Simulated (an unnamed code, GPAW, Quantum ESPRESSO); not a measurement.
# Angle-resolved view of monolayer H-TaSe2, part 7 of 9

How far below the vacuum do the levels of monolayer H-TaSe2 lie, and where along the normal do they sit? The plain 1×1 cell leaves out the charge-density wave that the real sheet forms. Spin–orbit coupling is left out of the bands unless a step names it.

What experiments report for this system:
- Band energy, upper non-dispersive band, below Fermi level: 0.3 eV (ARPES; MBE-grown monolayer on bilayer graphene; 10 K; Weak non-dispersive state, seen in the graphene K-point spectrum and overlapping graphene pi bands; charge density wave phase). “Controlling structure and interfacial interaction of monolayer TaSe2 on bilayer graphene”, 2024, pmc:11018566.
- Band energy, first non-dispersive CDW state, below Fermi level: 0.3 eV (ARPES; MBE monolayer on bilayer graphene; Weak non-dispersive feature seen near graphene K point, overlapping graphene pi bands; charge-density-wave phase on a substrate.). “Controlling structure and interfacial interaction of monolayer TaSe2 on bilayer graphene”, 2024, arxiv:2407.19207.

unnamed code, Quantum ESPRESSO 7.5 and GPAW 26.7.0; DFT, PBEsol, plane-wave PAW, default files, scalar-relativistic (the session's first sound run).

So far, work function, upper face (eV): step 3 (relaxing the atoms, PBEsol) 5.38; step 4 (layer-resolved bands, DOS and potential, PBEsol) 5.42; step 6 (Quantum ESPRESSO: planar potential) 5.42.

### Step 9. The same cell in GPAW

This step: DFT, PBEsol, PAW datasets of GPAW, plane waves, scalar-relativistic (GPAW 26.7.0).

GPAW, with its own PAW datasets and plane waves, is a further check on the main run's cell.

Input file run.py:

```python
import json
import numpy as np
from ase import Atoms
from ase.parallel import paropen
from gpaw import GPAW, PW, FermiDirac, Mixer, MixerDif, setup_paths

setup_paths.insert(0, '.')
atoms = Atoms(['Se', 'Ta', 'Se'],
              cell=[[3.389047, -0.010261, 0.0], [1.704682, 2.92913, 0.0], [0.0, -0.0, 18.328388]],
              scaled_positions=[[0.833727, 0.833727, 0.591441], [0.500546, 0.500546, 0.5], [0.833727, 0.833727, 0.408559]],
              pbc=(True, True, True),
              magmoms=[0.0, -0.6, 0.0])
params = dict(mode=PW(420),
              xc='PBEsol',
              kpts={'size': (12, 12, 1), 'gamma': True},
              occupations=FermiDirac(0.02),
              nbands=-8,
              maxiter=200,
              txt='gs.txt',
              mixer=MixerDif(0.05, 8, 80))
atoms.calc = calc = GPAW(**params)
atoms.get_potential_energy()
ef = calc.get_fermi_level()
nk, ns = len(calc.get_ibz_k_points()), calc.get_number_of_spins()
out = dict(free=atoms.get_potential_energy(force_consistent=True), ef=ef, nel=calc.get_number_of_electrons(), cell=atoms.cell[:], frac=atoms.get_scaled_positions(wrap=False),
           eig=[[calc.get_eigenvalues(k, s) for k in range(nk)] for s in range(ns)], forces=atoms.get_forces(apply_constraint=False), moments=atoms.get_magnetic_moments())
out['v'] = calc.get_electrostatic_potential().mean(axis=(0, 1))
out['site_potential'] = calc.get_atomic_electrostatic_potentials()
dos = calc.dos(shift_fermi_level=False)
e = ef + np.arange(-30, 12, 0.05)
out['e'], out['dos'] = e - ef, dos.raw_dos(e, width=0.12)
kpts = [[0.5, 0.0, 0.0], [0.458333, 0.0, 0.0], [0.416667, 0.0, 0.0], [0.375, 0.0, 0.0], ..., [0.022727, -0.022727, 0.0]]  # list cut here
bands = calc.fixed_density(kpts=kpts, symmetry='off', txt='bands.txt', convergence={'bands': -2})
out['band_e'] = [[bands.get_eigenvalues(k, s) for k in range(len(kpts))] for s in range(ns)]
bands.write('bands.gpw', mode='all')
with paropen('out.json', 'w') as f:
    json.dump(out, f, default=lambda a: a.tolist())
```

The run is started by

```
$ gpaw-setup -f PBEsol Se > setup.log
$ gpaw-setup -f PBEsol Ta > setup.log
$ OMP_NUM_THREADS=1 mpirun -n 8 gpaw python run.py > run.log
```

Numbers of over 12 decimals in the logs are rounded to 6 here.

The log of the run:

```text
__  _  _
 | _ |_)|_||  |
 |__||  | ||/\| - 26.7.0

units:  Angstrom and eV
cores:  8
OpenMP: True

Versions:

Paths:

Git-hashes:

OMP_NUM_THREADS: 1

Environment variables:
  GPAW_CPUPY:          False
  GPAW_DEBUG:          False
  GPAW_MPI_BACKEND:    cgpaw
  GPAW_MPI_OPTIONS:    None
  GPAW_NO_C_EXTENSION: False
  GPAW_NO_GPU_MPI:     False
  GPAW_TRACE:          False
  GPAW_USE_GPUS:       False

Input parameters:
  mode=PW(ecut=420.0),
  kpts=MonkhorstPack(size=(12, 12, 1), gamma=True),
  maxiter=200,
  mixer=Pulay(name='pulay', nmaxold=8, beta=0.05, weight=80, sigma=0.015, g_ss=None),
  nbands=-8,
  occupations=Occupations(name='fermi-dirac', width=0.02, fixmagmom=False),
  xc=XC(name='PBEsol')

Diagonalizing LCAO Hamiltonian
Converting LCAO to pw mode

            Se

       Ta

            Se

Atoms  # Å, Bohr magnetons
|   | symbol |        x |        y |         z |    initial magnetic moments |
|---|--------|----------|----------|-----------|-----------------------------|
| 0 |     Se | 4.246779 | 2.433540 | 10.840160 | ( 0.0000,  0.0000,  0.0000) |
| 1 |     Ta | 2.549646 | 1.461028 |  9.164194 | ( 0.0000,  0.0000, -0.6000) |
| 2 |     Se | 4.246779 | 2.433540 |  7.488228 | ( 0.0000,  0.0000,  0.0000) |

Unit cell  # Å
| periodic |        x |         y |         z |   lengths |    angles |
|----------|----------|-----------|-----------|-----------|-----------|
|      yes | 3.389047 | -0.010261 |  0.000000 |  3.389063 | 90.000000 |
|      yes | 1.704682 |  2.929130 |  0.000000 |  3.389062 | 90.000000 |
|      yes | 0.000000 | -0.000000 | 18.328388 | 18.328388 | 59.975115 |

Number of symmetries: 2
Symmetry operations  # r_c * U_cc + t_c -> r_c
|   | kind |            matrix            |
|---|------|------------------------------|
| 0 |  E   |  1, 0, 0,  0, 1, 0,  0, 0, 1 |
| 1 |  σ   |  1, 0, 0,  0, 1, 0,  0, 0,-1 |

BZ-sampling:
  Number of BZ points: 144
  Number of IBZ points: 74

  Monkhorst-Pack size: [12, 12, 1]
  Monkhorst-Pack shift: [0.041667, 0.041667, 0.0]

K-points  # in reciprocal-cell coordinates
|     |                                coordinates |     weight |
|-----|--------------------------------------------|------------|
|   0 | ( -0.00000000,  -0.00000000,   0.00000000) | 0.00694444 |
|   1 | ( -0.00000000,   0.08333333,   0.00000000) | 0.01388889 |
|   2 | ( -0.00000000,   0.16666667,   0.00000000) | 0.01388889 |
|   3 | ( -0.00000000,   0.25000000,   0.00000000) | 0.01388889 |
|   4 | ( -0.00000000,   0.33333333,   0.00000000) | 0.01388889 |
|   5 | ( -0.00000000,   0.41666667,   0.00000000) | 0.01388889 |
|   6 | ( -0.00000000,   0.50000000,   0.00000000) | 0.00694444 |
|   7 | (  0.08333333,  -0.41666667,   0.00000000) | 0.01388889 |
|   8 | (  0.08333333,  -0.33333333,   0.00000000) | 0.01388889 |
|   9 | (  0.08333333,  -0.25000000,   0.00000000) | 0.01388889 |
| ... |                                            |            |
|  73 | (  0.50000000,   0.50000000,   0.00000000) | 0.00694444 |

Plane wave coefficients: 3587
Cutoff: 420.0 eV

Spin-components: 2 (collinear spins)
Bands:           21
Projectors:      16
Spin-degeneracy: 1
Datatype:        complex128

  Storage: CPU
  Wave functions: 176_683_584 bytes (22_085_448 per core)
  Projectors: 96_755_296 bytes (12_094_412 per core)

Parallelization:
  kpt:    8
  domain: 1
  band:   1

Density:
  Valence electrons: 25.0
  Components: 2
  Grid points: [18 18 90]
  Charge: 0.0  # |e|

Potential:
  Grid points: [18 18 90]

species:
  Se:
    name:    Selenium
    Z:       34.0
    valence: 6
    core:    28
    charge:  0.0  # [|e|]
    compensation charges:
      type: gauss
      rc: 0.27  # [Å]
      lmax: 2
    cutoffs:
      filter: 1.77  # [Å]
      core: 2.67  # [Å]
    projectors
    | kind |    occ | energy [eV] | rcut [Å] |
    |------|--------|-------------|----------|
    |   4s |  2.000 |     -17.281 |    0.847 |
    |   4p |  4.000 |      -6.511 |    1.005 |
    |    s |        |       9.930 |    0.847 |
    |    p |        |      20.700 |    1.005 |
    |    d |        |       0.000 |    0.847 |

    Using partial waves for Se as LCAO basis

  Ta:
    name:    Tantalum
    Z:       73.0
    valence: 13
    core:    60
    charge:  0.0  # [|e|]
    compensation charges:
      type: gauss
      rc: 0.42  # [Å]
      lmax: 2
    cutoffs:
      filter: 2.36  # [Å]
      core: 3.45  # [Å]
    projectors
    | kind |    occ | energy [eV] | rcut [Å] |
    |------|--------|-------------|----------|
    |   5s |  2.000 |     -72.818 |    1.365 |
    |   6s |  2.000 |      -5.457 |    1.365 |
    |   5p |  6.000 |     -39.444 |    1.349 |
    |   6p |  0.000 |      -1.369 |    1.349 |
    |   5d |  3.000 |      -3.632 |    1.307 |
    |    d |        |      23.579 |    1.307 |

    Using partial waves for Ta as LCAO basis

Reference energy: -556162.803519  # eV

eigensolver:
  PPCG
  Converge bands: occupied
  niter=2

density mixing:
  Pulay-Mixer
  Linear mixing parameters: 0.05
  Old densities: 8
  Fourier metric: weight=80, sigma=0.015

occupation numbers:
  Fermi-Dirac:
    width: 0.0200  # eV

poisson solver:
  ecut: 3360.0  # eV

xc functional:
  name: PBEsol with 2 nearest neighbor stencil

convergence criteria:
- Maximum [total energy] change in last 3 cyles: 0.0005 eV / valence electron
- Maximum integral of absolute [dens]ity change: 0.0001 electrons / valence electron
- Maximum integral of absolute [eigenst]ate change: 4e-08 eV^2 / valence electron
maximum number of iterations: 200

SCF iterations
|iter     |      energy | eigst |  dens |  magmom |
|---------|-------------|-------|-------|---------|
|iter:   1|  -20.964722 | -0.04 |       |  -0.5990|
|iter:   2|  -20.916783 | -1.82 | -1.11 |  -0.5826|
|iter:   3|  -20.690660 | -1.57 | -1.15 |  -0.4571|
|iter:   4|  -20.683088 | -2.96 | -1.44 |  -0.4324|
|iter:   5|  -20.685349c| -2.78 | -1.51 |  -0.3636|
|iter:   6|  -20.685076c| -2.95 | -1.71 |  -0.2649|
|iter:   7|  -20.684989c| -3.78 | -2.15 |  -0.2577|
|iter:   8|  -20.688175c| -3.82 | -2.21 |  -0.1649|
|iter:   9|  -20.688051c| -4.71 | -2.34 |  -0.1627|
|iter:  10|  -20.689485c| -4.91 | -2.43 |  -0.1170|
|iter:  11|  -20.690661c| -4.75 | -2.56 |  -0.0610|
|iter:  12|  -20.690815c| -5.58 | -2.80 |  -0.0513|
|iter:  13|  -20.691033c| -4.52 | -2.83 |  +0.0202|
|iter:  14|  -20.691038c| -6.12 | -3.16 |  +0.0178|
|iter:  15|  -20.691050c| -6.38 | -3.19 |  +0.0059|
|iter:  16|  -20.691053c| -6.74 | -3.51 |  -0.0005|
|iter:  17|  -20.691054c| -7.73c| -3.95 |  -0.0000|
|iter:  18|  -20.691054c| -7.44c| -4.08c|  +0.0015|

Converged in 18 steps
Energy contributions relative to reference atoms: (reference = -556162.803519)

Energy contributions:
  Kinetic:          26.640174
  Coulomb:         -26.816746
  Zero:             -0.381572
  External:          0.000000
  Xc:              -20.131535
  Entropy:          -0.002752
  Spinorbit:         0.000000
  ----------------------------
  Free energy:     -20.692430
  Extrapolated:    -20.691054

dipole moment: (16.234685, 9.302992, 0.000124)  # |e|*Ang

Total magnetic moment: (0.000000, 0.000000, 0.001451)

Local magnetic moments
|        x |        y |        z |
|----------|----------|----------|
| 0.000000 | 0.000000 | 0.000083 |  # Se   0
| 0.000000 | 0.000000 | 0.000798 |  # Ta   1
| 0.000000 | 0.000000 | 0.000083 |  # Se   2

Fermi level: -0.907
Eigenvalues  # (at kpt = [-0.000, -0.000, 0.000])
| band index |      eig [eV] | occ [0-1] |      eig [eV] | occ [0-1] |
|------------|---------------|-----------|---------------|-----------|
|          0 |       -68.635 |     1.000 |       -68.634 |     1.000 |
|        ... |               |           |               |           |
|          4 |       -15.078 |     1.000 |       -15.078 |     1.000 |
|          5 |       -13.832 |     1.000 |       -13.832 |     1.000 |
|          6 |        -6.498 |     1.000 |        -6.498 |     1.000 |
|          7 |        -2.727 |     1.000 |        -2.727 |     1.000 |
|          8 |        -2.723 |     1.000 |        -2.723 |     1.000 |
|          9 |        -2.584 |     1.000 |        -2.584 |     1.000 |
|         10 |        -1.602 |     1.000 |        -1.602 |     1.000 |
|         11 |        -1.593 |     1.000 |        -1.593 |     1.000 |
|         12 |        -0.300 |     0.000 |        -0.299 |     0.000 |
|         13 |         2.521 |     0.000 |         2.521 |     0.000 |
|         14 |         2.525 |     0.000 |         2.525 |     0.000 |
|         15 |         2.621 |     0.000 |         2.622 |     0.000 |
|         16 |         2.629 |     0.000 |         2.630 |     0.000 |
|         17 |         3.497 |     0.000 |         3.498 |     0.000 |
|         18 |         4.319 |     0.000 |         4.319 |     0.000 |
|         19 |         4.352 |     0.000 |         4.352 |     0.000 |
|         20 |         5.349 |     0.000 |         5.349 |     0.000 |

No gap
No difference between direct/indirect transitions

Forces  # eV/Ang
|        x |        y |        z |
|----------|----------|----------|
|  0.00445 |  0.00255 |  0.05217 |  # Se   0
| -0.00906 | -0.00519 |  0.00000 |  # Ta   1
|  0.00445 |  0.00255 | -0.05217 |  # Se   2

```

Numbers from this step:

```
free energy               : -20.69 eV
Fermi energy              : -0.9070 eV
site moments              : 0, 0.001, 0 μB
absolute magnetization    : 0 μB
work function, upper face : 5.429 eV
work function, lower face : 5.429 eV
DOS at the Fermi level    : 2.587 states/eV/cell
```

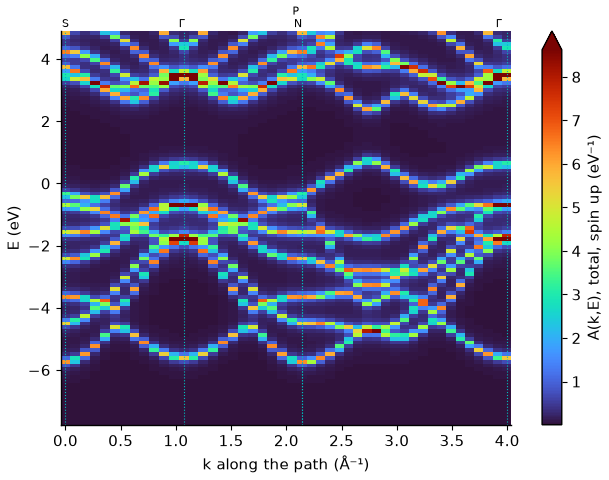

A(k,E), total, spin up over k along the path and E. Zero: Fermi level.

Peaks of A(k,E) at the labelled points: for each region the eleven nearest the zero at most, each over 6 % of that point's highest, and the highest may be left out; weight and spread sum the levels within three half widths or 0.3 eV, so near peaks share levels. Peaks of the spectral function, the first 40 of 113 rows:

```
point  weight on  E (eV)  A (1/eV)  weight near the peak  rms spread of levels (eV)
    S      total   -4.48     12.81                     2                          0
    S      total   -3.64      12.8                     2                          0
    S      total   -2.44     12.83                     2                          0
    S      total   -1.58     12.84                     2                          0
    S      total   -0.72     12.74                     2                          0
    S      total   -0.38     12.78                     2                          0
    S      total    3.42     12.89                     4                      0.143
    S      total    3.72     13.02                     4                      0.143
    S      total    4.22     12.99                     2                          0
    S      total    4.86     13.24                     4                      0.141
    S        top   -4.48     4.793                  0.75                          0
    S        top   -3.64     3.258                 0.508                          0
    S        top   -2.44     3.503                 0.546                          0
    S        top   -1.58     4.229                  0.66                          0
    S        top   -0.72     4.626                 0.735                          0
    S        top   -0.38     2.241                 0.342                          0
    S        top    3.42     0.572                 0.379                      0.116
    S        top    3.72     1.927                 0.379                      0.116
    S        top    4.22     3.341                 0.518                          0
    S        top    4.86     3.063                 1.058                       0.14
    S     middle   -4.48     1.216                 0.187                          0
    S     middle   -3.64     4.914                 0.771                          0
    S     middle   -2.44      2.93                 0.457                          0
    S     middle   -1.58     2.271                 0.352                          0
    S     middle   -0.72     1.474                 0.215                          0
    S     middle   -0.38     6.105                 0.972                          0
    S     middle    3.42      10.8                 2.766                      0.139
    S     middle    3.72     7.018                 2.766                      0.139
    S     middle    4.22     3.602                 0.543                          0
    S     middle    4.86     5.673                 1.479                      0.139
    Γ      total    -5.6     12.32                     2                          0
    Γ      total   -1.82     26.84                     6                      0.067
    Γ      total   -1.68     15.72                     6                      0.067
    Γ      total    -0.7     24.48                     4                      0.005
    Γ      total     0.6     12.49                     2                      0.001
    Γ      total    3.44     30.25                     8                      0.051
    Γ      total    3.52     29.91                     8                      0.051
    Γ      total     4.4     12.83                     2                          0
    Γ        top    -5.6     2.863                 0.465                          0
    Γ        top   -1.82      4.76                 1.344                      0.071
```

From the Fermi level. Planar mean, electrostatic potential against z:

```
z (Å)  planar mean, electrostatic potential (eV)
    0                                       5.43
    1                                       5.43
    2                                       5.43
    3                                       5.43
    4                                       5.43
    5                                       5.40
    6                                       4.87
    7                                      -5.56
    8                                      -7.47
    9                                      -18.2
   10                                      -5.23
   11                                      -16.3
   12                                       3.88
   13                                       5.36
   14                                       5.43
   15                                       5.43
   16                                       5.43
   17                                       5.43
   18                                       5.43
```

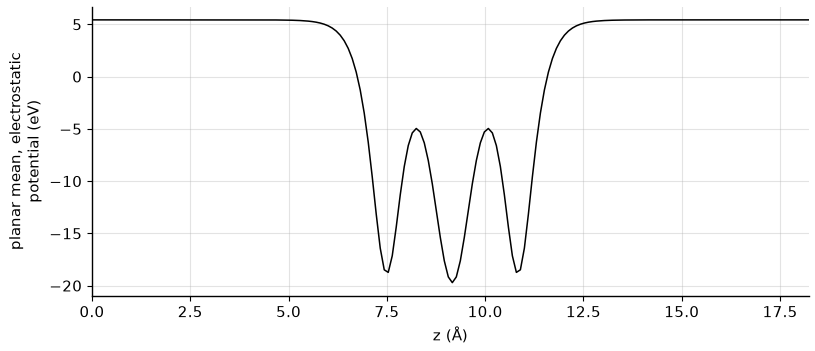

Planar mean, electrostatic potential, plotted against z.

The DOS has structure finer than the step of the table below, so its rows give means over 1 eV, whole bins alone (the curve runs from -15.4 to 4.9 eV). Peaks (eV: height): -12.2: 4.77, -3.6: 3.93, -2.7: 4.02, -1.4: 6.05, -0.1: 2.93, 2.7: 3.44, 3.2: 5.56.

DOS against E, zero at the Fermi level; means over each step:

```
E (eV)  DOS (states/eV/cell)
   -14                 0.396
   -13                  1.56
   -12                  2.05
   -11                     0
   -10                     0
    -9                     0
    -8                     0
    -7                     0
    -6                 0.258
    -5                  1.97
    -4                  2.55
    -3                  2.09
    -2                  2.53
    -1                  2.68
     0                  1.74
     1                 0.193
     2                 0.115
     3                  3.53
     4                  2.72
```

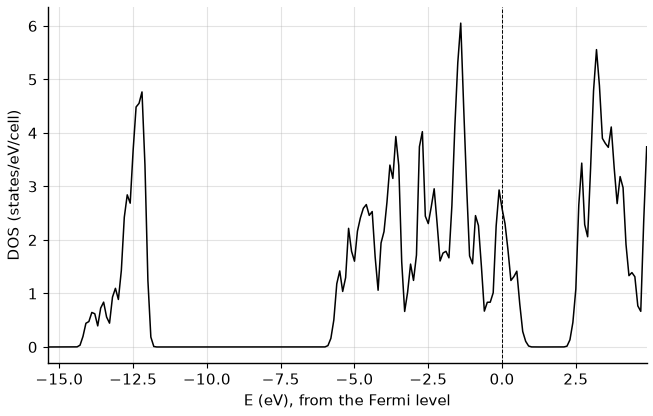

DOS, plotted against E.

Levels are drawn here with a half width of 0.05 eV, so heights of A(k,E) don't compare between steps with other widths.

(Part 7 of 9 ends here.)

[Logs are printed without paths, hosts, clocks, repeated set-up lines and the standing remarks that a program may print on its own settings, such as how far it seeks lower states.]

[Hosts, paths, dates, database ids (printed as entryN), source tags and the programs' standing remarks are cut or masked in the printed files.]

[Maps of the electrostatic potential energy from the unnamed code leave out the sawtooth potential of an applied field or a dipole correction, so their vacuum need not be flat; work functions include it.]
